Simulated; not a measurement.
## Geometry relaxation of Ir (part 1 of 2)

- system: Ir (P6₃/mmc, 4 atoms in the cell)
- method: DFT PBEsol, scalar-relativistic, plane waves, PAW, no spin polarisation

The structure was made by swapping elements on the sites of another compound; it need not be a known phase. It belongs to a series of runs on one base structure; here: Ge -> Ir on all its sites, cell and atoms relaxed. Figures and captions count atoms from 1; the log counts them from 0 in places.

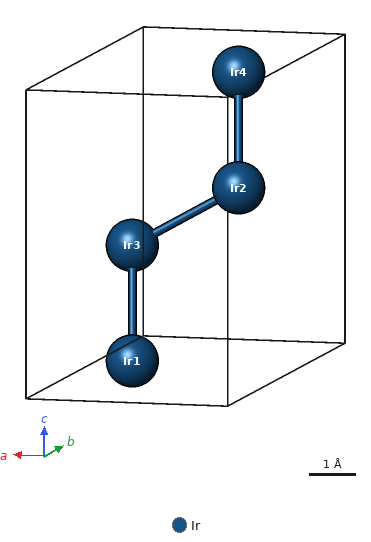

Fig. 1: The input geometry (ball-and-stick view of the cell of the calculation, seen at an oblique angle; atoms are numbered from 1 in the order of the input). Near neighbours in the crystal (not all of them lie inside the picture): Ir has 4 Ir at 2.73 to 2.75 Å.

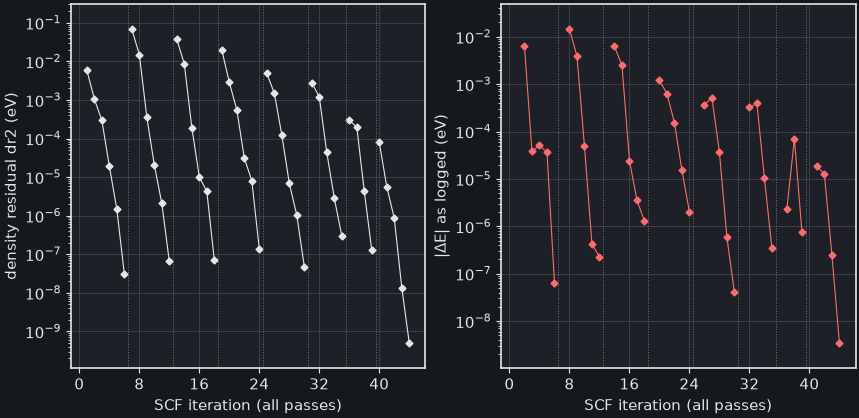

Fig. 2: Convergence of the self-consistent field: density residual dr2 and size of the energy change against the SCF iteration. The dotted lines part the SCF passes of the relaxation: geometry steps, rejected trials and re-solves on a re-selected basis. The 8 passes take 4 to 6 iterations each, 44 in all.

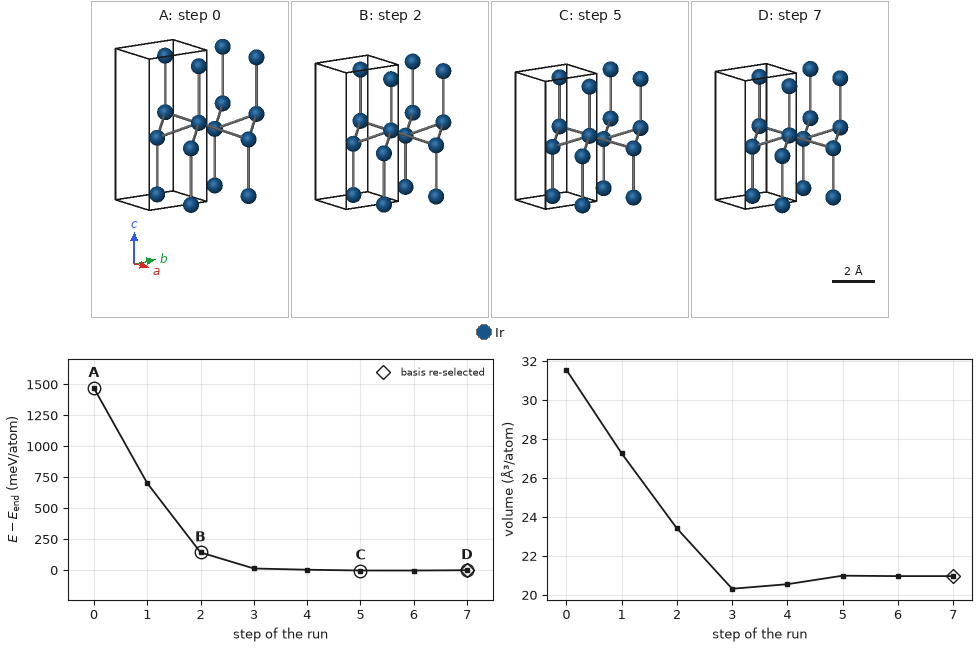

Fig. 3: Frames of the relaxation (ball-and-stick view of the cell of the calculation, repeated 2 × 2 × 1, seen slightly off an axis) above the curves, on which the letters mark them (the first geometry is step 0 here and step 1 in the log).

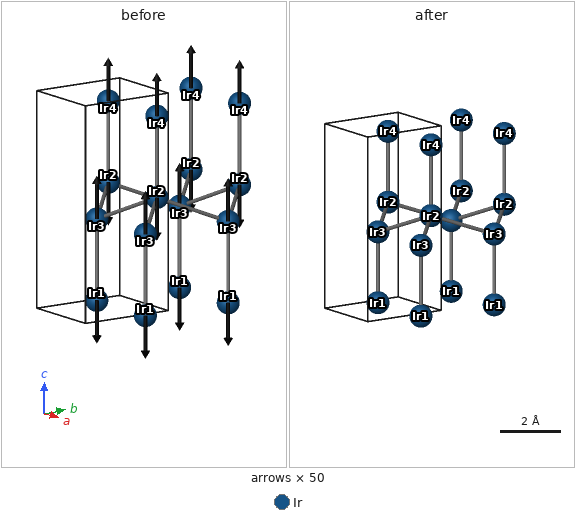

Fig. 4: Before (left) and after (right) the relaxation, at one scale (ball-and-stick view of the cell of the calculation, repeated 2 × 2 × 1, seen slightly off an axis). The black arrows give the displacements (without the part carried along by the change of the cell), magnified 50 times. The energy falls by 1474 meV per atom in 6 geometry steps. Largest force component: 0.1 eV/Å at the start, 0.005 eV/Å at the end. The pressure goes from −28.94 to −0.04 GPa. The largest moves relative to the cell, 0.029 Å, are those of Ir1, Ir2, Ir3 and Ir4. The drawn cell changes as follows: a = b 4.454 → 3.941 Å (−11.5 %), c 7.350 → 6.235 Å (−15.2 %); the volume changes by −33.6 %. Among the contacts that change: Ir1–Ir3 2.750 → 2.392 Å, Ir1–Ir4 2.733 → 2.389 Å. Among the angles that change: Ir3–Ir1–Ir4 109.8° → 107.7°, Ir4–Ir1–Ir4 109.2° → 111.2°. The space group stays P6_3/mmc (No. 194). A last SCF at the same geometry on a re-selected plane-wave basis shifts the energy by +2.6 meV per atom. (Atoms are counted from 1 in the order of the input.)

The input and output of the run follow.

### Input
```yaml
crystal:
  lattice:
    - [4.453718102, 0.0, 0.0]
    - [-2.226859051, 3.8570330176, 0.0]
    - [0.0, 0.0, 7.3501593882]
  atoms:
    - { symbol: Ir, position: [0.6666666667, 0.3333333333, 0.0629118567] }
    - { symbol: Ir, position: [0.3333333333, 0.6666666667, 0.5629118567] }
    - { symbol: Ir, position: [0.6666666667, 0.3333333333, 0.4370881433] }
    - { symbol: Ir, position: [0.3333333333, 0.6666666667, 0.9370881433] }
basis:
  ecutwfc: 420
kpoints:
  mp_grid: { grid: [6, 6, 4] }
hamiltonian:
  xc: pbesol
scf:
  occupations: { method: gaussian, width: 0.1 }
output:
  forces: true
  stress: true
  eigenvalues: true
relax:
  adjacent_minimum: "off"
  f_tol: 0.05
  max_steps: 60
  cell: { stress_tol: 0.5 }
```

Launched with:
```bash
dft run input.yaml --threads 1 --pin off --max-ram 2560MiB --backend cpu --events-out ev --progress --plain --runs-dir out
```

### What the program printed
```
Engine: dft, x86_64-unknown-linux-gnu
Pseudopotentials: kind: paw
Pseudopotential: Ir, paw, valence charge 17, recommended cutoff 420 eV (normal), Ir.paw
Functional definition: PBEsol
  exchange = pbesol_x
  correlation = pbesol_c
Crystal: 4 atoms, lattice volume = 126.262 Å³
Basis set: ecut = 420 eV, 2539 PW (Γ), exchange–correlation on 60×60×100 points (8 copies of the dense FFT grid, shifted against one another)
Bands: 41, of which v1, the nominal top of the filled ones, is band 34 counted from 1 (33 counted from 0)
Symmetry: 24 space group operations
Space group: P63/mmc (ITA 194), of the structure as read, at distance tolerance 5.0e-5 Å
k-points: 21 of 144
Non-local potential: Ir, projectors of the file, l = 0: 3, l = 1: 2, l = 2: 2, l = 3: 1
PAW form: soft (Blöchl's): semilocal exchange-correlation on the pseudo side does not see the compensation charge
PAW frozen core: Ir, regenerated for the run's functional, and the local potential with it (the file was generated under x = pbe(κ = 0.804, μ = 0.2195149727645171), c = pbe(β = 0.06672455060314922))
PAW one-centre angular grid: Ir, 590 points (default); XC on 64 Gauss nodes
Initial density: superposition of atomic densities (neutral atoms: chi_scale 0, normalization atom), corrected by the library's trained network
Initial wavefunctions: pseudopotential atomic-orbital guess
Functional: x = pbesol(κ = 0.804, μ = 0.12345679012345678), c = pbesol(β = 0.046)
SCF iter   1: F=—  HF=-47185.179861 eV  |F-HF|=—  |Δ(HF+E_count)|=         —  Δρ=2.78e-3  dr2=5.90e-3  ethr=1.77e-3  ⟨swp⟩=4.9  Hψ=2987  notcnv=0
preconditioner: auto → LDOS  [metal: Δε(μ)=0.012 eV  Ē_g=3.720 eV  σ=0.100 eV  W_gap=0.07  n_scr=34 (ndim 8)  ℏωp=19.8 eV  f_vac=0.120  D(μ)=12.65/eV (n_scr^D=146)  β→1.0]
SCF iter   2: F=—  HF=-47185.186112 eV  |F-HF|=—  |Δ(HF+E_count)|=   6.25e-3  Δρ=7.75e-4  dr2=1.06e-3  ethr=8.68e-6  ⟨swp⟩=2.3  Hψ=1633  notcnv=0  defer=4
SCF iter   3: F=—  HF=-47185.186074 eV  |F-HF|=—  |Δ(HF+E_count)|=   3.81e-5  Δρ=3.47e-4  dr2=2.96e-4  ethr=1.57e-6  ⟨swp⟩=2.1  Hψ=1374  notcnv=0  defer=4
SCF iter   4: F=—  HF=-47185.186023 eV  |F-HF|=—  |Δ(HF+E_count)|=   5.09e-5  Δρ=8.10e-5  dr2=1.93e-5  ethr=4.36e-7  ⟨swp⟩=2.0  Hψ=1229  notcnv=0  defer=4
SCF iter   5: F=—  HF=-47185.185986 eV  |F-HF|=—  |Δ(HF+E_count)|=   3.67e-5  Δρ=2.84e-5  dr2=1.46e-6  ethr=2.84e-8  ⟨swp⟩=2.0  Hψ=1227  notcnv=0  defer=4
SCF iter   6: F=-47185.185986 eV  HF=-47185.185986 eV  |F-HF|=1.07e-8  |Δ(HF+E_count)|=   6.46e-8  Δρ=4.92e-6  dr2=3.08e-8  ethr=1.47e-10  ⟨swp⟩=4.3  Hψ=3598  notcnv=0
SCF 1 converged in 6 iterations: F = -47185.185986 eV  dr2 = 3.08e-8
  greatest PAW one-centre occupation: 1.000 electrons in one spin orbital (limit 2), on the Ir atom at site 3 (counted from 0), in its partial waves of l = 0
relax step   1: F+E_penalty+E_count = -47185.18598602 eV  Δ(F+E_penalty+E_count) = +0.000e0 eV  max|allowed force component| = 1.037e-1 eV/Å  Δτ_max = 0.0000 Å  P = -28.936 GPa  Ω = 126.262 Å³  (6 SCF iters, dr2 threshold 1.00e-7 eV, accepted)
Crystal: 4 atoms, lattice volume = 109.107 Å³
Basis set: ecut = 420 eV, 2105 PW (Γ), exchange–correlation on 60×60×100 points (8 copies of the dense FFT grid, shifted against one another)
Initial density: handed on by an earlier stage of this run
Initial wavefunctions: those handed on with the density
iter 1 solved again at ethr=1.02e-4 eV; its pass at ethr=3.10e-3 eV (dr2=6.95e-2 eV) is discarded
SCF iter   1: F=—  HF=-47188.277307 eV  |F-HF|=—  |Δ(HF+E_count)|=         —  Δρ=8.97e-3  dr2=6.87e-2  ethr=1.02e-4  ⟨swp⟩=1.0  Hψ=4328  notcnv=0
preconditioner: auto → LDOS  [metal: Δε(μ)=0.022 eV  Ē_g=4.421 eV  σ=0.100 eV  W_gap=0.12  n_scr=34 (ndim 8)  ℏωp=21.3 eV  f_vac=0.065  D(μ)=10.69/eV (n_scr^D=134)  β→1.0]
SCF iter   2: F=—  HF=-47188.262791 eV  |F-HF|=—  |Δ(HF+E_count)|=   1.45e-2  Δρ=4.33e-3  dr2=1.50e-2  ethr=1.01e-4  ⟨swp⟩=2.0  Hψ=1595  notcnv=0
SCF iter   3: F=—  HF=-47188.258926 eV  |F-HF|=—  |Δ(HF+E_count)|=   3.87e-3  Δρ=6.14e-4  dr2=3.57e-4  ethr=2.21e-5  ⟨swp⟩=2.0  Hψ=1492  notcnv=0
SCF iter   4: F=—  HF=-47188.258876 eV  |F-HF|=—  |Δ(HF+E_count)|=   4.97e-5  Δρ=1.65e-4  dr2=2.05e-5  ethr=5.25e-7  ⟨swp⟩=2.0  Hψ=1212  notcnv=0
SCF iter   5: F=—  HF=-47188.258875 eV  |F-HF|=—  |Δ(HF+E_count)|=   4.22e-7  Δρ=5.28e-5  dr2=2.07e-6  ethr=3.02e-8  ⟨swp⟩=2.7  Hψ=1596  notcnv=0
SCF iter   6: F=-47188.258876 eV  HF=-47188.258876 eV  |F-HF|=6.95e-9  |Δ(HF+E_count)|=   2.28e-7  Δρ=8.10e-6  dr2=6.51e-8  ethr=5.88e-10  ⟨swp⟩=5.2  Hψ=3252  notcnv=0
SCF 2 converged in 6 iterations: F = -47188.258876 eV  dr2 = 6.51e-8
relax step   2: F+E_penalty+E_count = -47188.25887566 eV  Δ(F+E_penalty+E_count) = -3.073e0 eV  max|allowed force component| = 4.136e-2 eV/Å  Δτ_max = 0.0039 Å  P = -27.348 GPa  Ω = 109.107 Å³  energy of the carried Pulay correction = +2.468e-3 eV  (6 SCF iters, dr2 threshold 4.00e-7 eV, accepted)
Crystal: 4 atoms, lattice volume = 93.697 Å³
Basis set: ecut = 420 eV, 1811 PW (Γ), exchange–correlation on 60×60×100 points (8 copies of the dense FFT grid, shifted against one another)
iter 1 solved again at ethr=5.56e-5 eV; its pass at ethr=3.10e-3 eV (dr2=3.78e-2 eV) is discarded
SCF iter   1: F=—  HF=-47190.505462 eV  |F-HF|=—  |Δ(HF+E_count)|=         —  Δρ=8.37e-3  dr2=3.74e-2  ethr=5.56e-5  ⟨swp⟩=1.0  Hψ=4337  notcnv=0
preconditioner: auto → LDOS  [metal: Δε(μ)=0.030 eV  Ē_g=5.267 eV  σ=0.100 eV  W_gap=0.16  n_scr=22 (ndim 8)  ℏωp=23.0 eV  f_vac=0.031  D(μ)=9.24/eV (n_scr^D=134)  β→1.0]
SCF iter   2: F=—  HF=-47190.499202 eV  |F-HF|=—  |Δ(HF+E_count)|=   6.26e-3  Δρ=3.39e-3  dr2=8.56e-3  ethr=5.49e-5  ⟨swp⟩=2.0  Hψ=1551  notcnv=0
SCF iter   3: F=—  HF=-47190.496701 eV  |F-HF|=—  |Δ(HF+E_count)|=   2.50e-3  Δρ=5.32e-4  dr2=1.93e-4  ethr=1.26e-5  ⟨swp⟩=2.0  Hψ=1500  notcnv=0
SCF iter   4: F=—  HF=-47190.496677 eV  |F-HF|=—  |Δ(HF+E_count)|=   2.43e-5  Δρ=9.53e-5  dr2=1.01e-5  ethr=2.84e-7  ⟨swp⟩=2.0  Hψ=1575  notcnv=0
SCF iter   5: F=—  HF=-47190.496680 eV  |F-HF|=—  |Δ(HF+E_count)|=   3.56e-6  Δρ=6.23e-5  dr2=4.24e-6  ethr=1.49e-8  ⟨swp⟩=2.1  Hψ=1333  notcnv=0
SCF iter   6: F=-47190.496679 eV  HF=-47190.496679 eV  |F-HF|=4.87e-10  |Δ(HF+E_count)|=   1.29e-6  Δρ=9.52e-6  dr2=7.11e-8  ethr=5.88e-10  ⟨swp⟩=3.1  Hψ=3437  notcnv=0
SCF 3 converged in 6 iterations: F = -47190.496679 eV  dr2 = 7.11e-8
  greatest PAW one-centre occupation: 1.000 electrons in one spin orbital (limit 2), on the Ir atom at site 2 (counted from 0), in its partial waves of l = 0
relax step   3: F+E_penalty+E_count = -47190.49667920 eV  Δ(F+E_penalty+E_count) = -2.238e0 eV  max|allowed force component| = 1.260e-2 eV/Å  Δτ_max = 0.0002 Å  P = -16.862 GPa  Ω = 93.697 Å³  energy of the carried Pulay correction = +5.015e-3 eV  (6 SCF iters, dr2 threshold 4.00e-7 eV, accepted)
Crystal: 4 atoms, lattice volume = 81.282 Å³
Basis set: ecut = 420 eV, 1629 PW (Γ), exchange–correlation on 60×60×100 points (8 copies of the dense FFT grid, shifted against one another)
iter 1 solved again at ethr=2.90e-5 eV; its pass at ethr=3.10e-3 eV (dr2=1.97e-2 eV) is discarded
SCF iter   1: F=—  HF=-47191.017204 eV  |F-HF|=—  |Δ(HF+E_count)|=         —  Δρ=7.11e-3  dr2=1.97e-2  ethr=2.90e-5  ⟨swp⟩=1.0  Hψ=4268  notcnv=0
preconditioner: auto → LDOS  [metal: Δε(μ)=0.021 eV  Ē_g=6.180 eV  σ=0.100 eV  W_gap=0.12  n_scr=22 (ndim 8)  ℏωp=24.7 eV  f_vac=0.014  D(μ)=8.16/eV (n_scr^D=110)  β→1.0]
SCF iter   2: F=—  HF=-47191.016002 eV  |F-HF|=—  |Δ(HF+E_count)|=   1.20e-3  Δρ=1.85e-3  dr2=2.86e-3  ethr=2.89e-5  ⟨swp⟩=2.0  Hψ=1243  notcnv=0
SCF iter   3: F=—  HF=-47191.015375 eV  |F-HF|=—  |Δ(HF+E_count)|=   6.27e-4  Δρ=8.30e-4  dr2=5.58e-4  ethr=4.21e-6  ⟨swp⟩=2.0  Hψ=1495  notcnv=0
SCF iter   4: F=—  HF=-47191.015221 eV  |F-HF|=—  |Δ(HF+E_count)|=   1.54e-4  Δρ=2.33e-4  dr2=3.11e-5  ethr=8.21e-7  ⟨swp⟩=2.0  Hψ=1283  notcnv=0
SCF iter   5: F=—  HF=-47191.015206 eV  |F-HF|=—  |Δ(HF+E_count)|=   1.51e-5  Δρ=8.18e-5  dr2=8.07e-6  ethr=4.57e-8  ⟨swp⟩=2.0  Hψ=1469  notcnv=0
SCF iter   6: F=-47191.015204 eV  HF=-47191.015204 eV  |F-HF|=4.75e-8  |Δ(HF+E_count)|=   2.01e-6  Δρ=1.20e-5  dr2=1.36e-7  ethr=5.88e-10  ⟨swp⟩=3.2  Hψ=3572  notcnv=0
SCF 4 converged in 6 iterations: F = -47191.015204 eV  dr2 = 1.36e-7
relax step   4: F+E_penalty+E_count = -47191.01520427 eV  Δ(F+E_penalty+E_count) = -5.185e-1 eV  max|allowed force component| = 1.336e-1 eV/Å  Δτ_max = 0.0038 Å  P = +7.191 GPa  Ω = 81.282 Å³  energy of the carried Pulay correction = +7.343e-3 eV  (6 SCF iters, dr2 threshold 4.00e-7 eV, accepted)
Crystal: 4 atoms, lattice volume = 82.222 Å³
Basis set: ecut = 420 eV, 1617 PW (Γ), exchange–correlation on 60×60×100 points (8 copies of the dense FFT grid, shifted against one another)
iter 1 solved again at ethr=6.49e-6 eV; its pass at ethr=3.10e-3 eV (dr2=4.41e-3 eV) is discarded
SCF iter   1: F=—  HF=-47191.056546 eV  |F-HF|=—  |Δ(HF+E_count)|=         —  Δρ=4.15e-3  dr2=4.87e-3  ethr=6.49e-6  ⟨swp⟩=1.9  Hψ=4118  notcnv=0
preconditioner: auto → LDOS  [metal: Δε(μ)=0.029 eV  Ē_g=6.064 eV  σ=0.100 eV  W_gap=0.16  n_scr=22 (ndim 8)  ℏωp=24.6 eV  f_vac=0.025  D(μ)=8.68/eV (n_scr^D=110)  β→1.0]
SCF iter   2: F=—  HF=-47191.056176 eV  |F-HF|=—  |Δ(HF+E_count)|=   3.70e-4  Δρ=1.65e-3  dr2=1.50e-3  ethr=6.49e-6  ⟨swp⟩=2.1  Hψ=1557  notcnv=0
SCF iter   3: F=—  HF=-47191.055659 eV  |F-HF|=—  |Δ(HF+E_count)|=   5.17e-4  Δρ=4.13e-4  dr2=1.25e-4  ethr=2.20e-6  ⟨swp⟩=2.3  Hψ=1408  notcnv=0
SCF iter   4: F=—  HF=-47191.055622 eV  |F-HF|=—  |Δ(HF+E_count)|=   3.66e-5  Δρ=1.06e-4  dr2=6.90e-6  ethr=1.84e-7  ⟨swp⟩=2.3  Hψ=1368  notcnv=0
SCF iter   5: F=—  HF=-47191.055621 eV  |F-HF|=—  |Δ(HF+E_count)|=   5.82e-7  Δρ=2.95e-5  dr2=1.03e-6  ethr=1.02e-8  ⟨swp⟩=2.0  Hψ=1283  notcnv=0
SCF iter   6: F=-47191.055621 eV  HF=-47191.055621 eV  |F-HF|=1.45e-9  |Δ(HF+E_count)|=   4.02e-8  Δρ=6.38e-6  dr2=4.80e-8  ethr=5.88e-10  ⟨swp⟩=4.9  Hψ=3019  notcnv=0
SCF 5 converged in 6 iterations: F = -47191.055621 eV  dr2 = 4.80e-8
relax step   5: F+E_penalty+E_count = -47191.05562134 eV  Δ(F+E_penalty+E_count) = -4.042e-2 eV  max|allowed force component| = 2.469e-1 eV/Å  Δτ_max = 0.0375 Å  P = +4.153 GPa  Ω = 82.222 Å³  energy of the carried Pulay correction = +7.157e-3 eV  (6 SCF iters, dr2 threshold 4.00e-7 eV, accepted)
```

Run time: the PBEsol cell relaxation behind this (4 atoms in its input) took 19 s on one thread of Intel Xeon 6975P-C (Granite Rapids), with a peak memory of 0.43 GiB. The host was shared, and the program was a development build.
